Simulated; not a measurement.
# Cs2S5: a trial structure relaxed

Aim: relax Cs2S5 from this start, structure listed in a database for this formula (P2_12_12_1, No. 19), and see where it ends.

Method: DFT PBE, scalar-relativistic, plane waves, PAW.

**1. The structure to begin with**

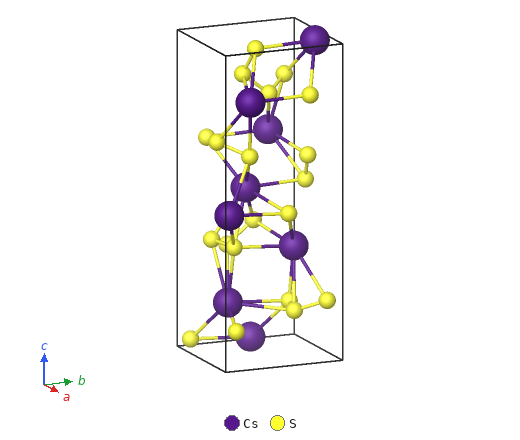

Start, viewed slightly off an axis; caesium purple, sulfur yellow.

As a file:

```cif
data_structure
_symmetry_space_group_name_H-M 'P 1'
_symmetry_Int_Tables_number 1
_cell_length_a 6.8818
_cell_length_b 7.2703
_cell_length_c 18.5718
_cell_angle_alpha 90.000
_cell_angle_beta 90.000
_cell_angle_gamma 90.000
_cell_volume 929.20
loop_
_atom_site_label
_atom_site_type_symbol
_atom_site_fract_x
_atom_site_fract_y
_atom_site_fract_z
_atom_site_occupancy
Cs1 Cs 0.11319 0.57768 0.01738 1
Cs2 Cs 0.61319 0.92232 0.98262 1
Cs3 Cs 0.88681 0.07768 0.48262 1
Cs4 Cs 0.38681 0.42232 0.51738 1
Cs5 Cs 0.57540 0.75672 0.33663 1
Cs6 Cs 0.07540 0.74328 0.66337 1
Cs7 Cs 0.42460 0.25672 0.16337 1
Cs8 Cs 0.92460 0.24328 0.83663 1
S1 S 0.08948 0.07554 0.02726 1
S2 S 0.58948 0.42446 0.97274 1
S3 S 0.91052 0.57554 0.47274 1
S4 S 0.41052 0.92446 0.52726 1
S5 S 0.46584 0.76363 0.15402 1
S6 S 0.96584 0.73637 0.84598 1
S7 S 0.53416 0.26363 0.34598 1
S8 S 0.03416 0.23637 0.65402 1
S9 S 0.93085 0.12019 0.11831 1
S10 S 0.43085 0.37981 0.88169 1
S11 S 0.06915 0.62019 0.38169 1
S12 S 0.56915 0.87981 0.61831 1
S13 S 0.93344 0.89613 0.18778 1
S14 S 0.43344 0.60387 0.81222 1
S15 S 0.06656 0.39613 0.31222 1
S16 S 0.56656 0.10387 0.68778 1
S17 S 0.75125 0.68986 0.14902 1
S18 S 0.25125 0.81014 0.85098 1
S19 S 0.24875 0.18986 0.35098 1
S20 S 0.74875 0.31014 0.64902 1
```

**2. Quick check of gap, pressure and forces**

input.yaml reads:

```yaml
crystal:
  lattice:
    - [6.88181348, 0.0, 0.0]
    - [0.0, 7.27034598, 0.0]
    - [0.0, 0.0, 18.57177016]
  atoms:
    - { symbol: Cs, position: [0.11318986, 0.5776763, 0.01738187] }
    - { symbol: Cs, position: [0.61318986, 0.9223237, 0.98261813] }
    - { symbol: Cs, position: [0.88681014, 0.0776763, 0.48261813] }
    - { symbol: Cs, position: [0.38681014, 0.4223237, 0.51738187] }
    - { symbol: Cs, position: [0.575402, 0.75671686, 0.33662851] }
    - { symbol: Cs, position: [0.075402, 0.74328314, 0.66337149] }
    - { symbol: Cs, position: [0.424598, 0.25671686, 0.16337149] }
    - { symbol: Cs, position: [0.924598, 0.24328314, 0.83662851] }
    - { symbol: S, position: [0.08948443, 0.07554471, 0.02725538] }
    - { symbol: S, position: [0.58948443, 0.42445529, 0.97274462] }
    - { symbol: S, position: [0.91051557, 0.57554471, 0.47274462] }
    - { symbol: S, position: [0.41051557, 0.92445529, 0.52725538] }
    - { symbol: S, position: [0.46583966, 0.76362885, 0.15402095] }
    - { symbol: S, position: [0.96583966, 0.73637115, 0.84597905] }
    - { symbol: S, position: [0.53416034, 0.26362885, 0.34597905] }
    - { symbol: S, position: [0.03416034, 0.23637115, 0.65402095] }
    - { symbol: S, position: [0.93084603, 0.12018763, 0.11831134] }
    - { symbol: S, position: [0.43084603, 0.37981237, 0.88168866] }
    - { symbol: S, position: [0.06915397, 0.62018763, 0.38168866] }
    - { symbol: S, position: [0.56915397, 0.87981237, 0.61831134] }
    - { symbol: S, position: [0.93343552, 0.89612923, 0.18778284] }
    - { symbol: S, position: [0.43343552, 0.60387077, 0.81221716] }
    - { symbol: S, position: [0.06656448, 0.39612923, 0.31221716] }
    - { symbol: S, position: [0.56656448, 0.10387077, 0.68778284] }
    - { symbol: S, position: [0.75124773, 0.68985638, 0.14902447] }
    - { symbol: S, position: [0.25124773, 0.81014362, 0.85097553] }
    - { symbol: S, position: [0.24875227, 0.18985638, 0.35097553] }
    - { symbol: S, position: [0.74875227, 0.31014362, 0.64902447] }
basis:
  ecutwfc: 420
kpoints:
  mp_grid: { grid: [4, 4, 1] }
hamiltonian:
  xc: pbe
scf:
  occupations: { method: gaussian, width: 0.1 }
  lower_state_search: "off"
output:
  forces: true
  stress: true
  eigenvalues: true
```

Command:

```sh
> dft run input.yaml --threads 4 --pin off --max-ram 10240MiB --backend cpu --events-out ev --progress --plain --runs-dir out
```

What it wrote:

```text
Warning: RAYON_NUM_THREADS=4 ignored (pool sized by the plan → 4); use --threads N
Engine: dft, x86_64-unknown-linux-gnu
Pseudopotentials: kind: paw
Pseudopotential: Cs, paw, valence charge 9, recommended cutoff 420 eV (normal), Cs.paw
Pseudopotential: S, paw, valence charge 6, recommended cutoff 420 eV (normal), S.paw
Functional definition: PBE
  parameter kappa = 0.804
  parameter beta = 0.06672455060314922
  exchange = pbe_x(kappa = kappa, mu = beta*pi^2/3)
  correlation = pbe_c(beta = beta)
Crystal: 28 atoms, lattice volume = 929.204 Å³
Basis set: ecut = 420 eV, 18141 PW (Γ), exchange–correlation on 96×100×250 points (8 copies of the dense FFT grid, shifted against one another)
Bands: 124, of which v1, the nominal top of the filled ones, is band 96 counted from 1 (95 counted from 0)
Symmetry: 4 space group operations
Space group: P212121 (ITA 19), of the structure as read, at distance tolerance 9.8e-5 Å
k-points: 9 of 16
Non-local potential: Cs, projectors of the file, l = 0: 3, l = 1: 2, l = 2: 2, l = 3: 2
Non-local potential: S, projectors of the file, l = 0: 2, l = 1: 2, l = 2: 2
PAW form: soft (Blöchl's): semilocal exchange-correlation on the pseudo side does not see the compensation charge
PAW one-centre angular grid: Cs, 194 points (default); XC on 64 Gauss nodes
PAW one-centre angular grid: S, 110 points (default); XC on 64 Gauss nodes
Initial density: superposition of atomic densities (neutral atoms: chi_scale 0, normalization atom), corrected by the library's trained network
Initial wavefunctions: pseudopotential atomic-orbital guess
Functional: x = pbe(κ = 0.804, μ = 0.2195149727645171), c = pbe(β = 0.06672455060314922)
SCF iter   1: F=—  HF=-63425.030867 eV  |F-HF|=—  |Δ(HF+E_count)|=         —  Δρ=2.18e-3  dr2=4.39e-2  ethr=1.77e-3  ⟨swp⟩=9.2  Hψ=5700  notcnv=0  defer=1
preconditioner: auto → Resta (q_TF=auto, 2.098 Å⁻¹)  ε∞=3.5  [insulator: Δε(μ)=1.788 eV  Ē_g=10.158 eV  σ=0.100 eV  W_gap=1.00  n_scr=152 (ndim 8)  ℏωp=16.2 eV  f_vac=0.038  D(μ)=0.00/eV (n_scr^D=0)  ε∞_Penn≈3.5]
SCF iter   2: F=—  HF=-63425.028472 eV  |F-HF|=—  |Δ(HF+E_count)|=   2.40e-3  Δρ=1.09e-3  dr2=1.14e-2  ethr=2.29e-5  ⟨swp⟩=2.0  Hψ=2078  notcnv=0  defer=1
SCF iter   3: F=—  HF=-63425.031626 eV  |F-HF|=—  |Δ(HF+E_count)|=   3.15e-3  Δρ=3.17e-4  dr2=1.94e-3  ethr=5.91e-6  ⟨swp⟩=2.0  Hψ=1353  notcnv=0
automatic band count: iteration 3 solves 111 bands in place of 124: the levels show a gap, and the empty bands left out lie too high to hold charge; the band table lists the bands solved (type scf.n_extra_bands for more)
SCF iter   4: F=—  HF=-63425.031810 eV  |F-HF|=—  |Δ(HF+E_count)|=   1.84e-4  Δρ=1.15e-4  dr2=2.13e-4  ethr=1.01e-6  ⟨swp⟩=2.0  Hψ=1302  notcnv=0
SCF iter   5: F=—  HF=-63425.031974 eV  |F-HF|=—  |Δ(HF+E_count)|=   1.65e-4  Δρ=3.90e-5  dr2=2.51e-5  ethr=1.11e-7  ⟨swp⟩=2.7  Hψ=1574  notcnv=0
SCF iter   6: F=—  HF=-63425.031531 eV  |F-HF|=—  |Δ(HF+E_count)|=   4.43e-4  Δρ=1.19e-5  dr2=2.76e-6  ethr=1.31e-8  ⟨swp⟩=2.0  Hψ=1578  notcnv=0
SCF iter   7: F=—  HF=-63425.031533 eV  |F-HF|=—  |Δ(HF+E_count)|=   1.73e-6  Δρ=4.76e-6  dr2=3.61e-7  ethr=1.44e-9  ⟨swp⟩=2.2  Hψ=1647  notcnv=0
SCF iter   8: F=-63425.031533 eV  HF=-63425.031533 eV  |F-HF|=1.10e-8  |Δ(HF+E_count)|=   1.67e-7  Δρ=1.16e-6  dr2=2.19e-8  ethr=5.21e-11  ⟨swp⟩=11.0  Hψ=4478  notcnv=0
SCF 1 converged in 8 iterations: F = -63425.031533 eV  dr2 = 2.19e-8
SCF converged after 8 iterations
Free energy (F): -63425.031533 eV
Harris-Foulkes:  -63425.031533 eV  (|F-HF|=1.10e-8)
Internal energy: -63425.031533 eV  (E = F + TS)
E sigma→0 (E₀):  -63425.031533 eV
Fermi energy:    4.813988 eV
--- Per-component energies (eV) ---
  E_band       = -707.253653
  E_kinetic    = 3281.137531
  E_local      = -5597.930607  (includes V_loc(G=0)·N_el)
  E_nonlocal   = 815.274549
  E_hartree    = 1910.803701
  E_xc         = -3338.692063
  E_vxc        = -2762.000440  (∫ρ·V_xc dr)
  E_paw        = -52539.313784  (= ΣΔE_a)
  E_vpaw       = -265.341573  (= ΣTr[D̂ρ^β])
  E_aug_tail   = 0.000021  (compensation charges beyond the density's cutoff)
  E_ewald      = -7956.310881
  E_smearing   = -0.000000  (= −TS)
  E_closure    = -0.000000  (closes the sum)
  Σ components = -63425.031533   (vs F -63425.031533, Δ=0.00e0)
--- Forces (eV/Å), atoms counted from 1 ---
  atom   1  Cs     0.00043837     0.00035770    -0.01562033
  atom   2  Cs     0.00043837    -0.00035770     0.01562033
  atom   3  Cs    -0.00043837     0.00035770     0.01562033
  atom   4  Cs    -0.00043837    -0.00035770    -0.01562033
  atom   5  Cs    -0.00285365    -0.00840253    -0.02266639
  atom   6  Cs    -0.00285365     0.00840253     0.02266639
  atom   7  Cs     0.00285365    -0.00840253     0.02266639
  atom   8  Cs     0.00285365     0.00840253    -0.02266639
  atom   9  S      0.14859732    -0.02339635    -0.26773321
  atom  10  S      0.14859732     0.02339635     0.26773321
  atom  11  S     -0.14859732    -0.02339635     0.26773321
  atom  12  S     -0.14859732     0.02339635    -0.26773321
  atom  13  S     -0.30202301     0.06435605     0.00867828
  atom  14  S     -0.30202301    -0.06435605    -0.00867828
  atom  15  S      0.30202301     0.06435605    -0.00867828
  atom  16  S      0.30202301    -0.06435605     0.00867828
  atom  17  S     -0.14363405     0.26266758     0.10996444
  atom  18  S     -0.14363405    -0.26266758    -0.10996444
  atom  19  S      0.14363405     0.26266758    -0.10996444
  atom  20  S      0.14363405    -0.26266758     0.10996444
  atom  21  S      0.15468003    -0.03016283     0.26364422
  atom  22  S      0.15468003     0.03016283    -0.26364422
  atom  23  S     -0.15468003    -0.03016283    -0.26364422
  atom  24  S     -0.15468003     0.03016283     0.26364422
  atom  25  S      0.13804609    -0.26016392    -0.08861489
  atom  26  S      0.13804609     0.26016392     0.08861489
  atom  27  S     -0.13804609    -0.26016392     0.08861489
  atom  28  S     -0.13804609     0.26016392    -0.08861489
  max |Σ_I F_I| component: 8.33e-17 eV/Å
--- Stress (GPa, compression-positive) ---
        1.258568      -0.000000       0.000000
       -0.000000       1.025897      -0.000000
        0.000000      -0.000000       1.115920
  P = ⅓ Tr σ = 1.1335 GPa (11.335 kbar)
--- Band table (eV; the first three rows and the last of 9) ---
  k-point 0: bands = ["-17.1209", "-17.1122", "-17.1038", "-17.0935", "-17.0566", "-17.0548", "-17.0255", "-17.0254", "-12.1904", "-12.1869", "-12.1692", "-12.1667", "-10.8606", "-10.8565", "-10.8534", "-10.8528", "-8.9361", "-8.9351", "-8.8955", "-8.8918", "-6.7682", "-6.7607", "-6.7536", "-6.7518", "-5.4182", "-5.3798", "-5.2971", "-5.2254", "-4.2862", "-4.2573", "-4.2109", "-4.1935", "-4.1773", "-4.1380", "-4.1174", "-4.0846", "-4.0710", "-4.0453", "-4.0262", "-4.0052", "-3.9640", "-3.9422", "-3.9229", "-3.8660", "-3.8523", "-3.8512", "-3.7939", "-3.7809", "-3.7566", "-3.7323", "-3.7031", "-3.6832", "-1.9064", "-1.8663", "-1.8224", "-1.8179", "-1.0226", "-0.9699", "-0.8142", "-0.7126", "-0.6970", "-0.6481", "-0.6211", "-0.6178", "-0.2465", "-0.2389", "-0.0923", "-0.0615", "0.9142", "1.0057", "1.0137", "1.0264", "1.0489", "1.0549", "1.0994", "1.1064", "2.3792", "2.4158", "2.4520", "2.4741", "2.6611", "2.7351", "2.7481", "2.8018", "2.8161", "2.8360", "2.8434", "2.9073", "3.6401", "3.7258", "3.7265", "3.7868", "3.8008", "3.8250", "3.8618", "3.9151", "5.7095", "5.9360", "6.0988", "6.1821", "6.4681", "6.4939", "6.6374", "6.7023", "6.7674", "6.8105", "7.2626", "7.3265", "7.6154", "7.6783", "7.7690"]
  k-point 1: bands = ["-17.1157", "-17.1089", "-17.1023", "-17.0950", "-17.0631", "-17.0629", "-17.0219", "-17.0215", "-12.1874", "-12.1833", "-12.1725", "-12.1689", "-10.8735", "-10.8715", "-10.8474", "-10.8460", "-8.9351", "-8.9346", "-8.9060", "-8.9033", "-6.7951", "-6.7858", "-6.7673", "-6.7598", "-5.3848", "-5.3610", "-5.2895", "-5.2354", "-4.2512", "-4.2420", "-4.2164", "-4.1704", "-4.1179", "-4.0937", "-4.0793", "-4.0748", "-4.0552", "-4.0298", "-3.9992", "-3.9798", "-3.9652", "-3.9354", "-3.8974", "-3.8736", "-3.8658", "-3.8450", "-3.8100", "-3.7675", "-3.7360", "-3.7294", "-3.6839", "-3.6825", "-1.9574", "-1.9065", "-1.8319", "-1.7866", "-1.0034", "-0.9052", "-0.8689", "-0.7504", "-0.7418", "-0.6893", "-0.6487", "-0.6011", "-0.1386", "-0.1272", "-0.0345", "-0.0270", "0.8925", "0.9225", "0.9236", "0.9745", "0.9823", "1.0495", "1.0991", "1.1015", "2.3173", "2.3639", "2.3845", "2.4108", "2.5607", "2.5782", "2.6385", "2.6842", "2.7064", "2.7374", "2.7600", "2.7949", "3.6227", "3.6466", "3.6931", "3.7662", "3.7706", "3.7996", "3.8624", "3.8737", "5.7587", "6.0264", "6.1796", "6.2492", "6.3680", "6.4138", "6.6166", "6.6343", "6.8609", "6.8985", "7.2234", "7.2576", "7.6306", "7.7666", "7.8845"]
  k-point 2: bands = ["-17.1066", "-17.1066", "-17.0990", "-17.0990", "-17.0705", "-17.0705", "-17.0188", "-17.0188", "-12.1800", "-12.1800", "-12.1754", "-12.1754", "-10.8813", "-10.8813", "-10.8454", "-10.8454", "-8.9298", "-8.9298", "-8.9200", "-8.9200", "-6.8133", "-6.8133", "-6.7768", "-6.7768", "-5.3381", "-5.3381", "-5.2707", "-5.2707", "-4.2195", "-4.2195", "-4.1723", "-4.1723", "-4.0795", "-4.0795", "-4.0734", "-4.0734", "-4.0264", "-4.0264", "-3.9877", "-3.9877", "-3.9250", "-3.9250", "-3.8871", "-3.8871", "-3.8143", "-3.8143", "-3.7967", "-3.7967", "-3.7059", "-3.7059", "-3.6801", "-3.6801", "-1.9721", "-1.9721", "-1.8037", "-1.8037", "-0.9552", "-0.9552", "-0.8021", "-0.8021", "-0.7599", "-0.7599", "-0.6261", "-0.6261", "-0.0131", "-0.0131", "-0.0003", "-0.0003", "0.8346", "0.8346", "0.8561", "0.8561", "1.0178", "1.0178", "1.0883", "1.0883", "2.2738", "2.2738", "2.3520", "2.3520", "2.4265", "2.4265", "2.5546", "2.5546", "2.6395", "2.6395", "2.6694", "2.6694", "3.6077", "3.6077", "3.6829", "3.6829", "3.7274", "3.7274", "3.9063", "3.9063", "5.9815", "5.9815", "6.2667", "6.2667", "6.3195", "6.3195", "6.5920", "6.5920", "6.9307", "6.9307", "7.1964", "7.1964", "7.7216", "7.7216", "8.0189"]
  k-point 8: bands = ["-17.1035", "-17.1035", "-17.1031", "-17.1031", "-17.0435", "-17.0435", "-17.0431", "-17.0431", "-12.1698", "-12.1698", "-12.1691", "-12.1691", "-10.8822", "-10.8822", "-10.8799", "-10.8799", "-8.9435", "-8.9435", "-8.9409", "-8.9409", "-6.8540", "-6.8540", "-6.8490", "-6.8490", "-5.1869", "-5.1869", "-5.1630", "-5.1630", "-4.1628", "-4.1628", "-4.1451", "-4.1451", "-4.0764", "-4.0764", "-4.0495", "-4.0495", "-4.0036", "-4.0036", "-3.9636", "-3.9636", "-3.9289", "-3.9289", "-3.9231", "-3.9231", "-3.8247", "-3.8247", "-3.7600", "-3.7600", "-3.6976", "-3.6976", "-3.6867", "-3.6867", "-1.9421", "-1.9421", "-1.9332", "-1.9332", "-0.9067", "-0.9067", "-0.8894", "-0.8894", "-0.6339", "-0.6339", "-0.5922", "-0.5922", "-0.0270", "-0.0270", "-0.0176", "-0.0176", "0.8186", "0.8186", "0.8890", "0.8890", "0.9890", "0.9890", "0.9975", "0.9975", "2.0899", "2.0899", "2.0904", "2.0904", "2.5303", "2.5303", "2.5464", "2.5464", "2.6873", "2.6873", "2.7161", "2.7161", "3.5059", "3.5059", "3.5335", "3.5335", "3.6999", "3.6999", "3.7273", "3.7273", "6.2310", "6.2310", "6.2579", "6.2579", "6.4203", "6.4203", "6.6369", "6.6369", "6.8966", "6.8966", "6.9786", "6.9786", "7.9151", "7.9151", "7.9784"]
```

Run time: 15 s. Hardware: 4 threads of Intel Xeon Platinum 8559C (Emerald Rapids), shared host; peak memory 2.4 GiB.

From the probe: pressure 1.1 GPa, largest force 0.32 eV/Å, gap on this mesh 1.79 eV. By this gap the next run takes a mesh of 4×4×2 and a smearing of 0.02 eV.

(Part 1 of 4 ends here.)
